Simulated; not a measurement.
## Single-point calculation of GdHO₂

System: GdHO₂ (P2₁/m, 8 atoms in the cell).
Method: DFT, PBEsol, plane waves, PAW, Ueff = 6 eV on Gd f, spin-polarised.

The structure derives from a Materials Project entry.

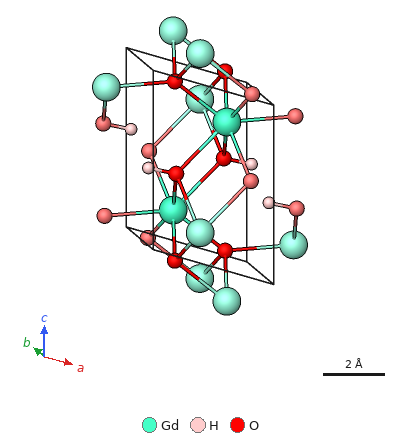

*The structure (ball-and-stick view of the cell of the calculation, seen slightly off an axis; neighbours outside the cell are drawn fainter). An atom can appear more than once, as a periodic image.*

Results in brief:

| quantity | value |
| --- | --- |
| outcome | converged |
| space group (tolerance 0.01 Å) | P2₁/m (11) |
| electrons treated | 62 |
| free energy | −20741.1997 eV |
| Fermi energy | 11.107 eV |
| gap on the k-point mesh | 3.71 eV |
| net moment of the cell | −14.00 μB |
| integrated absolute moment | 14.20 μB |
| pressure | −0.02 GPa |
| largest force (length of the vector) | 0.006 eV/Å |
| hardware | 8 threads of Arm Neoverse V1, 24 GiB of memory available, shared host |
| wall time | 8.7 s (CPU time 64 s) |
| peak memory | 0.94 GiB |

Settings chosen away from the usual ones: basis.ecutwfc set to 450 eV (from 420). DFT+U on an f shell has many self-consistent states, and spin–orbit coupling is left out here.

The input:
```yaml
crystal:
  lattice:
    - [4.3261377599, 0.0, 0.0027711912]
    - [0.0, 3.6877622831, 0.0]
    - [-1.944438914, 0.0, 5.7273876332]
  atoms:
    - { symbol: Gd, position: [0.3329899911, 0.75, 0.1901733489], spin: -7.55 }
    - { symbol: Gd, position: [0.6670100089, 0.25, 0.8098266511], spin: -7.55 }
    - { symbol: H, position: [0.9838611088, 0.75, 0.5731462093] }
    - { symbol: H, position: [0.0161388912, 0.25, 0.4268537907] }
    - { symbol: O, position: [0.7644849321, 0.75, 0.0475033654] }
    - { symbol: O, position: [0.2355150679, 0.25, 0.9524966346] }
    - { symbol: O, position: [0.7534800019, 0.75, 0.5605370335] }
    - { symbol: O, position: [0.2465199981, 0.25, 0.4394629665] }
basis:
  ecutwfc: "450 eV"
kpoints:
  mp_grid: { grid: [6, 6, 4] }
hamiltonian:
  xc: pbesol
  hubbard: { sites: [{ species: Gd, l: f, u_eff: 6.0 }] }
scf:
  occupations: { method: gaussian, width: 0.02 }
  lower_state_search: "off"
output:
  forces: true
  eigenvalues: true
  stress: true
magnetization:
  spin_polarized: true
```

Run as:
```bash
dft run input.yaml --threads 8 --pin off --max-ram 14336MiB --backend cpu --events-out ev --progress --plain --runs-dir out
```

What the program printed:
```
Gd: projections on atomic orbitals take those of the free atom [Kr 4d10] 4f7 5s2 5p6 5d1 6s2, of charge +0.00 (hamiltonian.pseudopotentials.projection_atoms); the dataset's partial waves leave at most 2.5e-4 of an orbital's norm unspanned inside its sphere
H: projections on atomic orbitals take those of the free atom 1s1, of charge +0.00 (hamiltonian.pseudopotentials.projection_atoms); the dataset's partial waves leave at most 1.2e-11 of an orbital's norm unspanned inside its sphere
O: projections on atomic orbitals take those of the free atom [He] 2s2 2p4, of charge +0.00 (hamiltonian.pseudopotentials.projection_atoms); the dataset's partial waves leave at most 1.9e-8 of an orbital's norm unspanned inside its sphere
Engine: dft, aarch64-unknown-linux-gnu
Pseudopotentials: kind: paw
Pseudopotential: Gd, paw, valence charge 18, recommended cutoff 420 eV (normal), Gd.paw
Pseudopotential: H, paw, valence charge 1, recommended cutoff 420 eV (normal), H.paw
Pseudopotential: O, paw, valence charge 6, recommended cutoff 420 eV (normal), O.paw
Functional definition: PBEsol
  exchange = pbesol_x
  correlation = pbesol_c
Crystal: 8 atoms, lattice volume = 91.393 Å³
Basis set: ecut = 450 eV, 1995 PW (Γ), exchange–correlation on 60×54×90 points (8 copies of the dense FFT grid, shifted against one another)
Bands: 47, of which v1, the nominal top of the filled ones, is band 31 counted from 1 (30 counted from 0)
Symmetry: 4 space group operations
Space group: P21/m (ITA 11), of the structure as read, at distance tolerance 4.5e-5 Å
Magnetic group: BNS 11.50 (UNI 57), of the structure as read, at distance tolerance 4.5e-5 Å
k-points: 56 of 144
Non-local potential: Gd, projectors of the file, l = 0: 3, l = 1: 2, l = 2: 2, l = 3: 3
Non-local potential: H, projectors of the file, l = 0: 2, l = 1: 1
Non-local potential: O, projectors of the file, l = 0: 2, l = 1: 2, l = 2: 1
PAW form: soft (Blöchl's): semilocal exchange-correlation on the pseudo side does not see the compensation charge
PAW frozen core: Gd, regenerated for the run's functional, and the local potential with it (the file was generated under x = pbe(κ = 0.804, μ = 0.2195149727645171), c = pbe(β = 0.06672455060314922))
PAW frozen core: O, regenerated for the run's functional, and the local potential with it (the file was generated under x = pbe(κ = 0.804, μ = 0.2195149727645171), c = pbe(β = 0.06672455060314922))
PAW one-centre angular grid: Gd, 590 points (default); XC on 64 Gauss nodes
PAW one-centre angular grid: H, 110 points (default); XC on 64 Gauss nodes
PAW one-centre angular grid: O, 110 points (default); XC on 64 Gauss nodes
Initial density: superposition of atomic densities (chi_scale 0.1, normalization cell, long waves kept (reshape's long-wave potential 0.08 eV rms))
Starting moments: Σ|m| = 15.1 μB on 2 of 8 sites
Initial wavefunctions: pseudopotential atomic-orbital guess
Functional: x = pbesol(κ = 0.804, μ = 0.12345679012345678), c = pbesol(β = 0.046)
SCF iter   1: F=—  HF=-20736.970572 eV  |F-HF|=—  |Δ(HF+E_count)|=         —  Δρ=2.16e-1 (↑2.12e-1 ↓2.16e-1)  dr2=9.70e0  dr2_m=3.72e1  M=-14.000 μB ∫|m|=14.600 μB  β_m=1.00  ethr=3.10e-3  ⟨swp⟩=6.0  Hψ=17844  notcnv=0
preconditioner: auto → Resta (q_TF=auto, 2.557 Å⁻¹)  ε∞=5.5  [insulator: Δε(μ)=1.329 eV  Ē_g=13.872 eV  σ=0.020 eV  W_gap=1.00  n_scr=26 (ndim 8)  ℏωp=29.6 eV  f_vac=0.000  D(μ)=0.00/eV (n_scr^D=0)  ε∞_Penn≈5.5]
spin=Collinear: Resta preconditioning applied to the charge; magnetization (m = ρ↑ − ρ↓) channel mixes plain (no charge-response kernel on spin).
SCF iter   2: F=—  HF=-20730.687590 eV  |F-HF|=—  |Δ(HF+E_count)|=    6.28e0  Δρ=3.52e-2 (↑3.20e-2 ↓3.52e-2)  dr2=4.32e0  dr2_m=4.23e-1  M=-14.000 μB ∫|m|=14.277 μB  β_m=1.00  ethr=3.10e-3  ⟨swp⟩=3.0  Hψ=12053  notcnv=0  defer=527
SCF iter   3: F=—  HF=-20735.282833 eV  |F-HF|=—  |Δ(HF+E_count)|=    4.60e0  Δρ=1.42e-2 (↑1.12e-2 ↓1.42e-2)  dr2=1.23e0  dr2_m=1.06e-2  M=-14.000 μB ∫|m|=14.204 μB  β_m=1.00  ethr=3.10e-3  ⟨swp⟩=3.7  Hψ=11425  notcnv=0  defer=519
SCF iter   4: F=—  HF=-20738.309660 eV  |F-HF|=—  |Δ(HF+E_count)|=    3.03e0  Δρ=8.30e-3 (↑6.24e-3 ↓8.30e-3)  dr2=1.14e-1  dr2_m=3.09e-3  M=-14.000 μB ∫|m|=14.205 μB  β_m=1.00  ethr=1.98e-3  ⟨swp⟩=3.3  Hψ=11723  notcnv=0  defer=462
SCF iter   5: F=—  HF=-20739.784654 eV  |F-HF|=—  |Δ(HF+E_count)|=    1.47e0  Δρ=4.09e-3 (↑3.47e-3 ↓4.09e-3)  dr2=3.76e-2  dr2_m=7.63e-4  M=-14.000 μB ∫|m|=14.206 μB  β_m=0.30  ethr=1.84e-4  ⟨swp⟩=2.5  Hψ=11548  notcnv=0  defer=458
SCF iter   6: F=—  HF=-20740.505058 eV  |F-HF|=—  |Δ(HF+E_count)|=   7.20e-1  Δρ=1.59e-3 (↑1.59e-3 ↓1.42e-3)  dr2=3.93e-3  dr2_m=9.90e-4  M=-14.000 μB ∫|m|=14.202 μB  β_m=1.00  ethr=6.06e-5  ⟨swp⟩=3.0  Hψ=10838  notcnv=0  defer=458
SCF iter   7: F=—  HF=-20740.862731 eV  |F-HF|=—  |Δ(HF+E_count)|=   3.58e-1  Δρ=9.52e-4 (↑9.52e-4 ↓6.58e-4)  dr2=1.13e-3  dr2_m=1.41e-4  M=-14.000 μB ∫|m|=14.203 μB  β_m=0.30  ethr=6.34e-6  ⟨swp⟩=2.5  Hψ=10466  notcnv=0  defer=458
SCF iter   8: F=—  HF=-20741.032488 eV  |F-HF|=—  |Δ(HF+E_count)|=   1.70e-1  Δρ=8.46e-4 (↑8.46e-4 ↓4.01e-4)  dr2=2.94e-4  dr2_m=2.69e-4  M=-14.000 μB ∫|m|=14.200 μB  β_m=0.30  ethr=1.82e-6  ⟨swp⟩=2.5  Hψ=10257  notcnv=0  defer=458
Mixer restart at iter 8: flushing history
spin-set hold released at iteration 8 (site moments contracting): the magnetisation degrees of freedom join the quasi-Newton model from the next iteration; the mixer history was flushed
SCF iter   9: F=—  HF=-20741.116055 eV  |F-HF|=—  |Δ(HF+E_count)|=   8.36e-2  Δρ=8.38e-4 (↑8.38e-4 ↓4.42e-4)  dr2=1.97e-4  dr2_m=3.12e-4  M=-14.000 μB ∫|m|=14.199 μB  β_m=0.65  ethr=4.74e-7  ⟨swp⟩=2.3  Hψ=9345  notcnv=0  defer=458
SCF iter  10: F=—  HF=-20741.199634 eV  |F-HF|=—  |Δ(HF+E_count)|=   8.36e-2  Δρ=4.98e-4 (↑2.43e-4 ↓4.98e-4)  dr2=6.75e-5  dr2_m=1.12e-4  M=-14.000 μB ∫|m|=14.197 μB  β_m=0.72  ethr=3.17e-7  ⟨swp⟩=3.6  Hψ=12624  notcnv=0  defer=458
SCF iter  11: F=—  HF=-20741.199652 eV  |F-HF|=—  |Δ(HF+E_count)|=   1.75e-5  Δρ=1.22e-4 (↑1.22e-4 ↓8.32e-5)  dr2=9.51e-6  dr2_m=6.92e-6  M=-14.000 μB ∫|m|=14.197 μB  β_m=0.76  ethr=1.09e-7  ⟨swp⟩=2.0  Hψ=9523  notcnv=0  defer=458
SCF iter  12: F=—  HF=-20741.199656 eV  |F-HF|=—  |Δ(HF+E_count)|=   4.42e-6  Δρ=8.31e-5 (↑3.92e-5 ↓8.31e-5)  dr2=8.55e-6  dr2_m=1.58e-6  M=-14.000 μB ∫|m|=14.198 μB  β_m=0.71  ethr=1.53e-8  ⟨swp⟩=2.0  Hψ=9344  notcnv=0  defer=458
SCF iter  13: F=—  HF=-20741.199655 eV  |F-HF|=—  |Δ(HF+E_count)|=   1.50e-6  Δρ=3.81e-5 (↑1.35e-5 ↓3.81e-5)  dr2=1.45e-6  dr2_m=3.48e-7  M=-14.000 μB ∫|m|=14.198 μB  β_m=0.68  ethr=1.38e-8  ⟨swp⟩=2.4  Hψ=7530  notcnv=0  defer=458
SCF iter  14: F=—  HF=-20741.199654 eV  |F-HF|=—  |Δ(HF+E_count)|=   3.47e-7  Δρ=8.89e-6 (↑7.92e-6 ↓8.89e-6)  dr2=3.35e-7  dr2_m=1.34e-8  M=-14.000 μB ∫|m|=14.198 μB  β_m=0.84  ethr=2.34e-9  ⟨swp⟩=2.0  Hψ=7583  notcnv=0  defer=458
SCF iter  15: F=-20741.199654 eV  HF=-20741.199654 eV  |F-HF|=3.34e-9  |Δ(HF+E_count)|=   1.32e-7  Δρ=2.68e-6 (↑2.61e-6 ↓2.68e-6)  dr2=2.59e-8  dr2_m=2.73e-10  M=-14.000 μB ∫|m|=14.198 μB  ethr=1.61e-10  ⟨swp⟩=13.6  Hψ=27951  notcnv=0
SCF 1 converged in 15 iterations: F = -20741.199654 eV  dr2 = 2.59e-8
  greatest PAW one-centre occupation: 0.999 electrons in one spin orbital (limit 2), on the Gd atom at site 1 (counted from 0), in its partial waves of l = 0
```

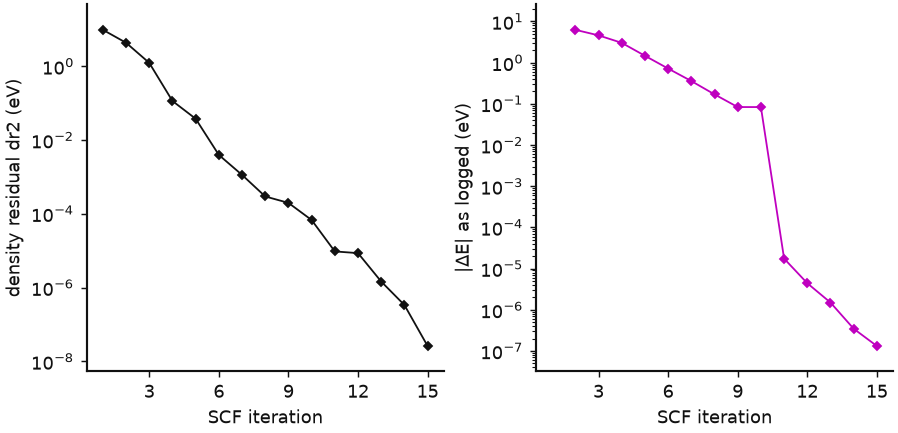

*Convergence of the self-consistent field: density residual dr2 and size of the energy change against the SCF iteration.*

The residual falls at every step.

```
SCF converged after 15 iterations
Magnetization: -14.0000 μB (24.0000 up, 38.0000 down)
Absolute magnetization: 14.1979 μB (∫|ρ↑−ρ↓|, with the PAW one-centre terms)
Spin contamination: 0.0146 ħ² per cell (⟨S²⟩ above its minimum at these occupations)
Per-site moments (μB) at R_I (Å): [(-6.849949163762517, 0.9456347208311489), (-6.849949163762518, 0.9456347208311489), (-0.0002989202816454202, 0.4021334073972145), (-0.0002989202816453909, 0.40213340739721437), (0.031109519137605363, 0.9456347208311489), (0.031109519137604746, 0.9456347208311489), (0.006380920652247029, 0.4021334073972145), (0.006380920652247005, 0.40213340739721437)]
Free energy (F): -20741.199654 eV
Harris-Foulkes:  -20741.199654 eV  (|F-HF|=3.34e-9)
Internal energy: -20741.199654 eV  (E = F + TS)
E sigma→0 (E₀):  -20741.199654 eV
Fermi energy:    11.106501 eV
--- Per-component energies (eV) ---
  E_band       = -78.529046
  E_kinetic    = 1540.319206
  E_local      = -5603.781213  (includes V_loc(G=0)·N_el)
  E_nonlocal   = 775.396789
  E_hartree    = 2255.899563
  E_xc         = -777.015965
  E_vxc        = -907.737745  (∫ρ·V_xc dr)
  E_hubbard    = 0.309568  (on-site DFT+U / exact-exchange correction)
  E_vhub       = -41.636935  (the Hubbard potential's part of the band-sum identity)
  E_paw        = -13302.249034  (= ΣΔE_a)
  E_vpaw       = -352.889342  (= ΣTr[D̂ρ^β])
  E_aug_tail   = 0.006559  (compensation charges beyond the density's cutoff)
  E_ewald      = -5631.548621
  E_core_change = 1.463493  (= ΣΔE_core)
  E_smearing   = -0.000000  (= −TS)
  E_closure    = -0.000000  (closes the sum)
  Σ components = -20741.199654   (vs F -20741.199654, Δ=0.00e0)
--- Forces (eV/Å), atoms counted from 1 ---
  atom   1  Gd     0.00074605     0.00000000     0.00359831
  atom   2  Gd    -0.00074605    -0.00000000    -0.00359831
  atom   3  H     -0.00499709    -0.00000000    -0.00056350
  atom   4  H      0.00499709     0.00000000     0.00056350
  atom   5  O     -0.00067660    -0.00000000    -0.00097565
  atom   6  O      0.00067660     0.00000000     0.00097565
  atom   7  O      0.00565085     0.00000000     0.00039441
  atom   8  O     -0.00565085    -0.00000000    -0.00039441
  max |Σ_I F_I| component: 8.67e-19 eV/Å
--- Stress (GPa, compression-positive) ---
       -0.037804       0.000000       0.000541
        0.000000      -0.000920       0.000000
        0.000541       0.000000      -0.006587
  P = ⅓ Tr σ = -0.0151 GPa (-0.151 kbar)
--- Band table (eV; the first three rows and the last of 112) ---
  k-point 0 ↑: bands = ["-30.1564", "-30.0623", "-10.3554", "-9.0754", "-8.7020", "-8.6248", "-8.4540", "-8.3749", "-8.1499", "-7.6207", "-6.2816", "-5.2189", "2.9725", "4.6378", "5.7219", "6.2532", "6.4221", "7.1502", "7.6008", "7.7138", "8.0241", "8.3098", "8.5412", "8.9434", "13.0630", "13.8960", "15.0133", "15.3315", "15.3740", "15.4257", "15.4606", "15.4649", "15.4943", "15.5426", "15.5497", "15.6009", "15.6014", "15.6456", "15.6710", "15.6818", "15.7744", "16.4158", "16.8746", "17.2517", "17.9365", "18.1634", "19.1285"]
  k-point 1 ↑: bands = ["-30.1511", "-30.0677", "-10.2510", "-9.1998", "-9.1747", "-8.4789", "-8.4357", "-8.1697", "-7.8592", "-7.6930", "-6.2783", "-5.3301", "3.0146", "4.5929", "5.8672", "6.3121", "6.6483", "7.0436", "7.2791", "7.6690", "7.9821", "8.0430", "8.5637", "9.0112", "13.5242", "14.1418", "15.0406", "15.2716", "15.3784", "15.4441", "15.4628", "15.4659", "15.4993", "15.5045", "15.5577", "15.5964", "15.6011", "15.6316", "15.6741", "15.6907", "15.9527", "16.1478", "17.0369", "17.4899", "17.6967", "17.8902", "18.8668"]
  k-point 2 ↑: bands = ["-30.1450", "-30.0739", "-10.0773", "-9.5549", "-9.2598", "-8.4142", "-8.2760", "-8.1928", "-7.8464", "-7.5322", "-6.2693", "-5.4599", "3.0577", "4.5473", "6.2065", "6.3866", "6.5255", "7.0913", "7.3387", "7.4387", "7.4472", "8.0940", "8.5934", "9.0634", "14.2274", "14.2344", "15.0648", "15.3211", "15.3580", "15.4163", "15.4228", "15.4776", "15.4785", "15.5283", "15.5600", "15.5668", "15.5895", "15.6181", "15.6931", "15.7244", "15.8679", "16.1713", "16.7597", "17.4054", "17.7320", "17.8404", "19.1467"]
  k-point 55 ↓: bands = ["-33.1259", "-33.1259", "-11.5898", "-11.5898", "-10.9187", "-10.9187", "-10.6207", "-10.6207", "-8.4017", "-8.4017", "-5.3485", "-5.3485", "3.2045", "3.2045", "4.1153", "4.1153", "4.1676", "4.1676", "4.1925", "4.1925", "4.2319", "4.2319", "4.2637", "4.2637", "4.2937", "4.2937", "4.3682", "4.3682", "6.3392", "6.3392", "7.0957", "7.0957", "7.4549", "7.4549", "8.1966", "8.1966", "8.5150", "8.5150", "14.4317", "14.4317", "15.7453", "15.7453", "16.2354", "16.2354", "17.2758", "17.2758", "18.2810"]
Occupation matrices written to [file]
```
